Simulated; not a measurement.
**C$_{14}$H$_{16}$O$_{2}$W: molecular dynamics (part 1 of 3)**

C$_{14}$H$_{16}$O$_{2}$W (W(C6H5OMe)2), computed with UKS BLYP/def2-SVP.

The geometry comes from this level: PBE-D4/def2-SVP. Figures and captions count atoms from 1; the log counts them from 0 in places.

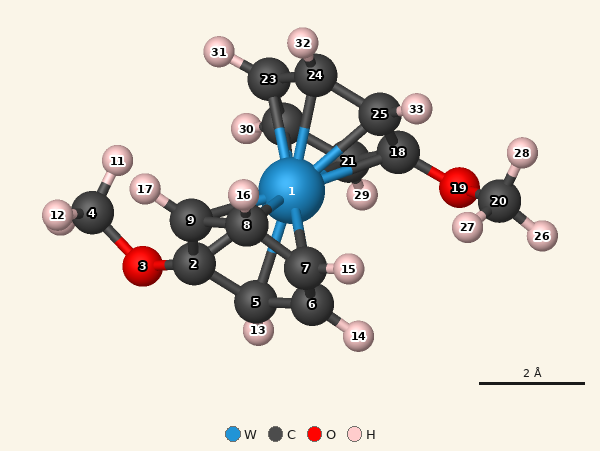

Figure 1. The starting structure (ball-and-stick view, seen at a tilt; atoms are numbered from 1 in the order of the input). Sticks mark near contacts.

### Input file
```yaml
crystal:
  periodic: [false, false, false]
  atoms:
    - {symbol: W, position_ang: [0.123651, 0.017421, 0.000093]}
    - {symbol: C, position_ang: [-0.653653, 1.127066, 1.917221]}
    - {symbol: O, position_ang: [-1.475940, 2.212240, 2.023830]}
    - {symbol: C, position_ang: [-0.942189, 3.482498, 1.696992]}
    - {symbol: C, position_ang: [-1.303987, -0.135922, 1.781200]}
    - {symbol: C, position_ang: [-0.528252, -1.348205, 1.707694]}
    - {symbol: C, position_ang: [0.896636, -1.265587, 1.772825]}
    - {symbol: C, position_ang: [1.551662, -0.001971, 1.783864]}
    - {symbol: C, position_ang: [0.775725, 1.217064, 1.806887]}
    - {symbol: H, position_ang: [-1.789867, 4.194009, 1.708887]}
    - {symbol: H, position_ang: [-0.482882, 3.473068, 0.681812]}
    - {symbol: H, position_ang: [-0.182752, 3.824741, 2.436148]}
    - {symbol: H, position_ang: [-2.403553, -0.161979, 1.769325]}
    - {symbol: H, position_ang: [-1.032400, -2.325300, 1.665110]}
    - {symbol: H, position_ang: [1.498441, -2.184906, 1.696200]}
    - {symbol: H, position_ang: [2.651309, 0.052974, 1.771760]}
    - {symbol: H, position_ang: [1.291116, 2.186010, 1.868244]}
    - {symbol: C, position_ang: [-0.310845, -1.262449, -1.919224]}
    - {symbol: O, position_ang: [-0.802309, -2.531995, -2.028246]}
    - {symbol: C, position_ang: [0.058977, -3.606388, -1.697928]}
    - {symbol: C, position_ang: [-1.284175, -0.227271, -1.786601]}
    - {symbol: C, position_ang: [-0.872354, 1.151665, -1.710901]}
    - {symbol: C, position_ang: [0.520488, 1.464425, -1.770513]}
    - {symbol: C, position_ang: [1.498029, 0.429896, -1.778240]}
    - {symbol: C, position_ang: [1.087667, -0.955611, -1.803353]}
    - {symbol: H, position_ang: [-0.560089, -4.523709, -1.712710]}
    - {symbol: H, position_ang: [0.493559, -3.471150, -0.680826]}
    - {symbol: H, position_ang: [0.886487, -3.726268, -2.433504]}
    - {symbol: H, position_ang: [-2.348479, -0.504887, -1.778936]}
    - {symbol: H, position_ang: [-1.626106, 1.952245, -1.670899]}
    - {symbol: H, position_ang: [0.845723, 2.513842, -1.692219]}
    - {symbol: H, position_ang: [2.570279, 0.679704, -1.761901]}
    - {symbol: H, position_ang: [1.850072, -1.745260, -1.862101]}
basis:
  gaussian: {orbitals: def2-SVP}
magnetization: {spin_polarized: true, initial_magnetization: 0}
hamiltonian: {xc: {name: BLYP}}
md: {timestep: 1 fs, n_steps: 15, ensemble: nve, temperature: 300, initial_velocities: maxwell_boltzmann, seed: 736}
scf: {omitted_lower_state_checks: [starts]}
```

Machine: 2 CPU threads, shared host.

Launch command:
```bash
dft run in.yaml --threads 2 --pin off --events-out ev --progress --plain --max-ram 32768MiB --backend cuda --devices 0, --max-vram 18GiB
```

### Log
```
Functional definition: BLYP
  name "BLYP"
  cite "Becke, Phys. Rev. A 38, 3098 (1988) doi:10.1103/PhysRevA.38.3098"
  cite "Lee, Yang & Parr, Phys. Rev. B 37, 785 (1988) doi:10.1103/PhysRevB.37.785"
  parameter beta = 0.0042
  parameter a = 0.04918
  parameter b = 0.132
  parameter c = 0.2533
  parameter d = 0.349
  exchange = b88_x(beta = beta)
  correlation = lyp_c(a = a, b = b, c = c, d = d)
these checks for a lower state are left out or cut short: starts
3733 factors; their error is unknown
mean field evaluation 1: about -20643.9126 eV, gradient 7.6e1 eV
mean field evaluation 2: about -20593.1054 eV, gradient 1.2e2 eV
mean field evaluation 4: about -20672.4574 eV, gradient 2.5e1 eV
mean field evaluation 8: about -20675.1945 eV, gradient 6.3e-1 eV
mean field evaluation 16: about -20674.9801 eV, gradient 1.6e-2 eV
mean field -20674.98012677 eV, -759.7915056540 hartree, gradient 9.7e-6 eV, S^2 0.000000; 0 other end points of the search recorded, 0 dependent functions left out
the calculation of the forces begins
reference -20674.98067156 eV, -759.7915256744 hartree; 65, 65 occupied and 271, 271 virtual orbitals, 3733 factors
md step     0: t =     0.00 fs  T =   300.0 K  F+E_penalty+E_count = -20674.98012677 eV  E_kin = 1.202118 eV  conserved = -20673.77800878 eV  (42 SCF iters)
these checks for a lower state are left out or cut short: starts, cluster_reference, orbital_swaps, neighbouring_geometries, increment
3733 factors; their error is unknown
mean field evaluation 32: about -20674.8786 eV, gradient 1.9e-5 eV
mean field -20674.87856838 eV, -759.7877734521 hartree, gradient 3.2e-5 eV, S^2 0.000000; 0 other end points of the search recorded, 0 dependent functions left out
[... from here on the field's lines of each further geometry are left out, up to the last ...]
md step     1: t =     1.00 fs  T =   276.1 K  F+E_penalty+E_count = -20674.87856838 eV  E_kin = 1.106353 eV  conserved = -20673.77221536 eV  (41 SCF iters)
md step     2: t =     2.00 fs  T =   223.7 K  F+E_penalty+E_count = -20674.65575771 eV  E_kin = 0.896353 eV  conserved = -20673.75940492 eV  (40 SCF iters)
md step     3: t =     3.00 fs  T =   185.3 K  F+E_penalty+E_count = -20674.49804025 eV  E_kin = 0.742576 eV  conserved = -20673.75546378 eV  (40 SCF iters)
md step     4: t =     4.00 fs  T =   175.3 K  F+E_penalty+E_count = -20674.46549191 eV  E_kin = 0.702360 eV  conserved = -20673.76313142 eV  (41 SCF iters)
md step     5: t =     5.00 fs  T =   170.2 K  F+E_penalty+E_count = -20674.45122010 eV  E_kin = 0.682201 eV  conserved = -20673.76901877 eV  (40 SCF iters)
md step     6: t =     6.00 fs  T =   149.5 K  F+E_penalty+E_count = -20674.36526266 eV  E_kin = 0.598982 eV  conserved = -20673.76628106 eV  (41 SCF iters)
md step     7: t =     7.00 fs  T =   121.5 K  F+E_penalty+E_count = -20674.24545675 eV  E_kin = 0.487006 eV  conserved = -20673.75845105 eV  (40 SCF iters)
md step     8: t =     8.00 fs  T =   113.7 K  F+E_penalty+E_count = -20674.20921224 eV  E_kin = 0.455679 eV  conserved = -20673.75353367 eV  (41 SCF iters)
md step     9: t =     9.00 fs  T =   142.1 K  F+E_penalty+E_count = -20674.32775231 eV  E_kin = 0.569463 eV  conserved = -20673.75828924 eV  (40 SCF iters)
md step    10: t =    10.00 fs  T =   189.5 K  F+E_penalty+E_count = -20674.52862243 eV  E_kin = 0.759534 eV  conserved = -20673.76908884 eV  (40 SCF iters)
md step    11: t =    11.00 fs  T =   218.7 K  F+E_penalty+E_count = -20674.65133675 eV  E_kin = 0.876390 eV  conserved = -20673.77494633 eV  (40 SCF iters)
md step    12: t =    12.00 fs  T =   209.8 K  F+E_penalty+E_count = -20674.61046013 eV  E_kin = 0.840694 eV  conserved = -20673.76976592 eV  (40 SCF iters)
md step    13: t =    13.00 fs  T =   181.4 K  F+E_penalty+E_count = -20674.48594772 eV  E_kin = 0.726790 eV  conserved = -20673.75915728 eV  (39 SCF iters)
md step    14: t =    14.00 fs  T =   168.8 K  F+E_penalty+E_count = -20674.43315357 eV  E_kin = 0.676317 eV  conserved = -20673.75683647 eV  (40 SCF iters)
the calculation of the forces begins
reference -20674.48689678 eV, -759.7733797860 hartree; 65, 65 occupied and 271, 271 virtual orbitals, 3733 factors
these checks for a lower state are left out or cut short: starts
3733 factors; their error is unknown
mean field -20674.48635144 eV, -759.7733597454 hartree, gradient 3.2e-5 eV, S^2 0.000000; 0 other end points of the search recorded, 0 dependent functions left out
the calculation of the forces begins
reference -20674.48689678 eV, -759.7733797860 hartree; 65, 65 occupied and 271, 271 virtual orbitals, 3733 factors
md step    15: t =    15.00 fs  T =   180.0 K  F+E_penalty+E_count = -20674.48635144 eV  E_kin = 0.721160 eV  conserved = -20673.76519154 eV  (21 SCF iters)
```

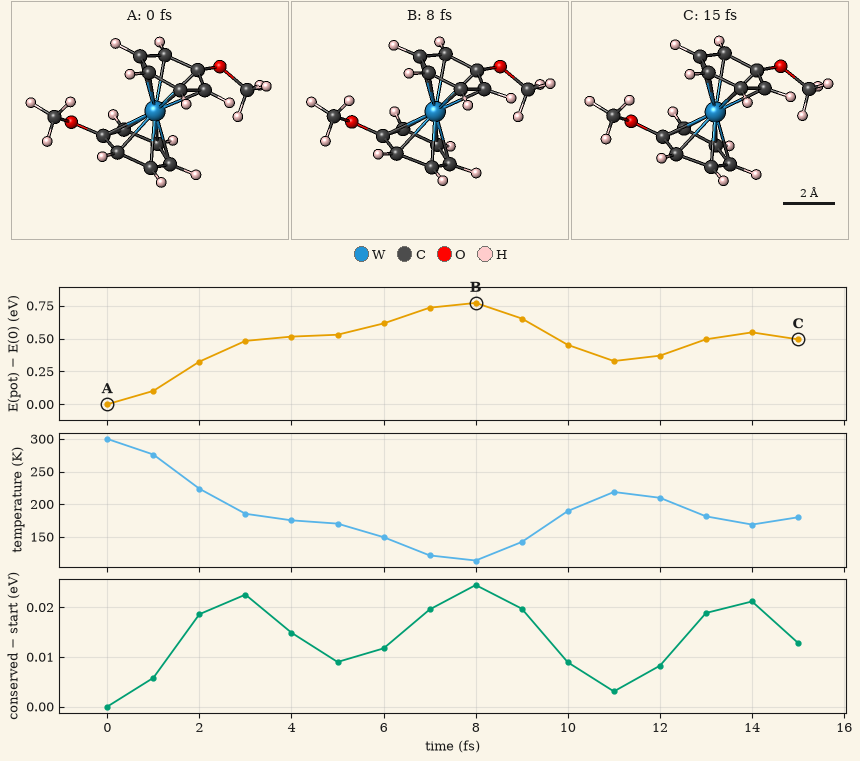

Figure 2. Frames of the molecular dynamics (ball-and-stick, seen at a tilt) above the curves, on which the letters mark them. The trajectory kept here has 16 frames over 15 fs. The temperature starts at 300 K, ranges from 114 to 300 K and averages 176 K over the second half. The potential energy ends 0.494 eV above its first value. The conserved quantity stays within 0.024 eV. After an unweighted best fit of the last frame on the first, the root-mean-square displacement is 0.10 Å, and H14 has moved furthest (0.27 Å).

```
Total energy: -20674.48689678 eV, -759.7733797860 hartree
Atom 0 at     0.145922     0.007507     0.021969 Å, force    -0.753275     0.174331    -0.957024 eV/Å
Atom 1 at    -0.653407     1.130794     1.951061 Å, force    -1.546436    -0.227757    -0.360068 eV/Å
Atom 2 at    -1.492311     2.232085     1.986248 Å, force     0.155721    -0.293243     0.164714 eV/Å
Atom 3 at    -0.994941     3.524721     1.664986 Å, force    -0.794331     0.297149    -1.419026 eV/Å
Atom 4 at    -1.352438    -0.142747     1.744605 Å, force     0.742694     1.508886     0.243539 eV/Å
Atom 5 at    -0.557837    -1.322067     1.800164 Å, force     0.334702    -0.727627     0.313734 eV/Å
Atom 6 at     0.862024    -1.286535     1.782204 Å, force     1.214665     1.627309     0.184899 eV/Å
Atom 7 at     1.577844     0.027017     1.714847 Å, force    -1.080048    -1.566752     0.484799 eV/Å
Atom 8 at     0.741505     1.215187     1.895716 Å, force     2.134645     0.241525    -0.174844 eV/Å
Atom 9 at    -1.922703     4.186071     1.710542 Å, force     0.968459    -0.345836    -0.195971 eV/Å
Atom 10 at    -0.501995     3.554292     0.616287 Å, force    -0.717482    -0.050250     0.990549 eV/Å
Atom 11 at    -0.247539     3.891185     2.363821 Å, force     0.460248     0.247719     0.689670 eV/Å
Atom 12 at    -2.442433    -0.110404     1.663620 Å, force    -0.130164    -0.230560     0.204876 eV/Å
Atom 13 at    -1.036534    -2.288906     1.927292 Å, force    -0.329238    -0.509739    -0.396057 eV/Å
Atom 14 at     1.476656    -2.195850     1.678083 Å, force    -0.246490    -0.074025     0.140531 eV/Å
Atom 15 at     2.677557     0.019837     1.659926 Å, force    -0.081591     0.314081     0.229181 eV/Å
Atom 16 at     1.281709     2.186042     1.933060 Å, force    -0.388864    -0.216237     0.032680 eV/Å
Atom 17 at    -0.349628    -1.257537    -1.888294 Å, force    -0.598218     0.159011    -0.549180 eV/Å
Atom 18 at    -0.798606    -2.550249    -2.061809 Å, force    -0.280264     0.201541     0.160880 eV/Å
Atom 19 at     0.054686    -3.661334    -1.764309 Å, force    -1.519642     0.127381     0.774990 eV/Å
Atom 20 at    -1.332493    -0.200582    -1.844961 Å, force     0.793433    -0.613394     0.164252 eV/Å
Atom 21 at    -0.870259     1.160490    -1.709124 Å, force     0.025557     0.088358    -0.042516 eV/Å
Atom 22 at     0.542630     1.501248    -1.786555 Å, force    -0.387463    -0.396562     0.189932 eV/Å
Atom 23 at     1.492435     0.454969    -1.878869 Å, force    -0.672530    -0.538166     0.020562 eV/Å
Atom 24 at     1.045110    -0.932381    -1.878120 Å, force     0.588084     0.639190    -0.021052 eV/Å
Atom 25 at    -0.638579    -4.520735    -1.617889 Å, force     0.298865    -0.016826    -0.443292 eV/Å
Atom 26 at     0.592852    -3.565470    -0.825562 Å, force     0.305940     0.431714     0.836778 eV/Å
Atom 27 at     0.790823    -3.806323    -2.521175 Å, force     0.857948    -0.507482    -1.305078 eV/Å
Atom 28 at    -2.401236    -0.492365    -1.803865 Å, force     0.274023     0.250048     0.010777 eV/Å
Atom 29 at    -1.607050     1.960657    -1.633891 Å, force    -0.205552     0.243023    -0.025738 eV/Å
Atom 30 at     0.876010     2.545781    -1.712428 Å, force    -0.086810     0.023812    -0.032505 eV/Å
Atom 31 at     2.561884     0.663167    -1.850284 Å, force     0.332370     0.097631    -0.103480 eV/Å
Atom 32 at     1.778288    -1.703381    -2.101357 Å, force     0.331043    -0.358254     0.188489 eV/Å
Dipole moment:     0.271237     0.051834    -0.052285 e Å
Checks for a lower state left out: starts
```

### Trajectory as extended XYZ (Å, eV, eV/Å), 16 frames, from step=0 to step=15
```
33
Properties=species:S:1:pos:R:3:forces:R:3 step=0 time_fs=0.0 energy=-20674.98013 temperature=300.0
W     0.1237    0.0174    0.0001   -0.0019  -0.0003   0.0000
C    -0.6537    1.1271    1.9172    0.0596  -0.1693   0.2133
O    -1.4759    2.2122    2.0238   -0.2748   0.0538   0.0965
C    -0.9422    3.4825    1.6970    0.0558   0.3812  -0.0655
C    -1.3040   -0.1359    1.7812   -0.2671  -0.0159   0.2078
C    -0.5283   -1.3482    1.7077   -0.1150  -0.2770   0.1922
C     0.8966   -1.2656    1.7728    0.1571  -0.2124   0.2077
C     1.5517   -0.0020    1.7839    0.2763  -0.0473   0.2009
C     0.7757    1.2171    1.8069    0.1341   0.2647   0.2115
H    -1.7899    4.1940    1.7089    0.0164   0.0086  -0.0006
H    -0.4829    3.4731    0.6818   -0.0295   0.0468   0.0647
H    -0.1828    3.8247    2.4361   -0.0226   0.0079  -0.0224
H    -2.4036   -0.1620    1.7693    0.0349  -0.0081   0.0217
H    -1.0324   -2.3253    1.6651    0.0129   0.0270   0.0269
H     1.4984   -2.1849    1.6962   -0.0097   0.0186   0.0285
H     2.6513    0.0530    1.7718   -0.0249  -0.0023   0.0219
H     1.2911    2.1860    1.8682   -0.0076  -0.0602   0.0156
C    -0.3108   -1.2624   -1.9192    0.0114   0.1791  -0.2134
O    -0.8023   -2.5320   -2.0282   -0.2488  -0.1268  -0.0976
C     0.0590   -3.6064   -1.6979    0.1586  -0.3513   0.0663
C    -1.2842   -0.2273   -1.7866   -0.2605  -0.0582  -0.2088
C    -0.8724    1.1517   -1.7109   -0.1858   0.2344  -0.1926
C     0.5205    1.4644   -1.7705    0.0934   0.2477  -0.2071
C     1.4980    0.4299   -1.7782    0.2534   0.1217  -0.1998
C     1.0877   -0.9556   -1.8034    0.2027  -0.2177  -0.2110
H    -0.5601   -4.5237   -1.7127    0.0179  -0.0038   0.0007
H     0.4936   -3.4712   -0.6808   -0.0152  -0.0531  -0.0649
H     0.8865   -3.7263   -2.4335   -0.0197  -0.0138   0.0221
H    -2.3485   -0.5049   -1.7789    0.0314   0.0176  -0.0215
H    -1.6261    1.9522   -1.6709    0.0197  -0.0222  -0.0268
H     0.8457    2.5138   -1.6922   -0.0040  -0.0206  -0.0285
H     2.5703    0.6797   -1.7619   -0.0246  -0.0046  -0.0219
H     1.8501   -1.7453   -1.8621   -0.0239   0.0558  -0.0156
33
Properties=species:S:1:pos:R:3:forces:R:3 step=1 time_fs=1.0 energy=-20674.87857 temperature=276.1
W     0.1253    0.0168    0.0017   -0.0916  -0.0012  -0.0771
C    -0.6606    1.1261    1.9185    0.5922  -0.0598   0.2205
O    -1.4732    2.2095    2.0200   -0.5062   0.3802   0.1714
C    -0.9434    3.4841    1.6992   -0.7365   0.5187  -1.2809
C    -1.3063   -0.1263    1.7791    0.0754  -0.7033   0.1313
C    -0.5291   -1.3513    1.7114    0.1623   0.7583   0.2602
C     0.8975   -1.2597    1.7715   -0.2685  -0.6924   0.2531
C     1.5498   -0.0100    1.7773    0.5004   0.7150   0.2477
C     0.7759    1.2190    1.8134   -0.2029   0.1028   0.1281
H    -1.8061    4.2144    1.7002    0.4883  -0.4908   0.0299
H    -0.4913    3.4700    0.6529   -0.2304   0.0984   0.7416
H    -0.2041    3.8284    2.4222    0.5124   0.1974   0.4397
H    -2.3929   -0.1686    1.7486   -0.3796   0.0459   0.0569
H    -1.0236   -2.3116    1.7055   -0.3063  -0.5826  -0.0627
H     1.4768   -2.1890    1.6878    0.1536  -0.0207   0.0424
H     2.6478    0.0521    1.7576    0.0213  -0.0372   0.0359
H     1.2489    2.2104    1.8693    0.1962  -0.2103   0.0297
C    -0.3169   -1.2629   -1.9132    0.2925   0.1466  -0.3579
O    -0.8002   -2.5312   -2.0298   -0.3532  -0.1992  -0.1585
C     0.0612   -3.6083   -1.7012   -0.9902  -0.5108   0.1588
C    -1.2858   -0.2333   -1.7920   -0.5805   0.4191  -0.0640
C    -0.8707    1.1563   -1.7104    0.0039  -0.3219  -0.1779
C     0.5215    1.4669   -1.7704    0.1054   0.1471  -0.2383
C     1.4982    0.4299   -1.7856   -0.2869   0.1139  -0.1284
C     1.0852   -0.9518   -1.8067   -0.2841   0.0240  -0.2085
H    -0.5629   -4.5314   -1.7290    0.0893   0.2045   0.1594
H     0.4893   -3.4598   -0.7048    0.2330  -0.0872   0.4890
H     0.8486   -3.7477   -2.4273    0.8579  -0.0162  -0.7025
H    -2.3595   -0.5063   -1.7786    0.2860   0.0654  -0.0312
H    -1.6064    1.9587   -1.6597   -0.2746   0.1751  -0.0429
H     0.8347    2.5184   -1.6939    0.0755   0.0082  -0.0125
H     2.5581    0.6621   -1.7564    0.4828   0.1692  -0.0475
H     1.8346   -1.7294   -1.8905    0.3631  -0.3563  -0.0046
```

Timing: the run behind this (33 atoms in its input) needed 1.9 min of wall time on one NVIDIA H100 GPU, with 2 threads of AMD EPYC 7R13. The machine and GPU were shared, and the program was a development build.
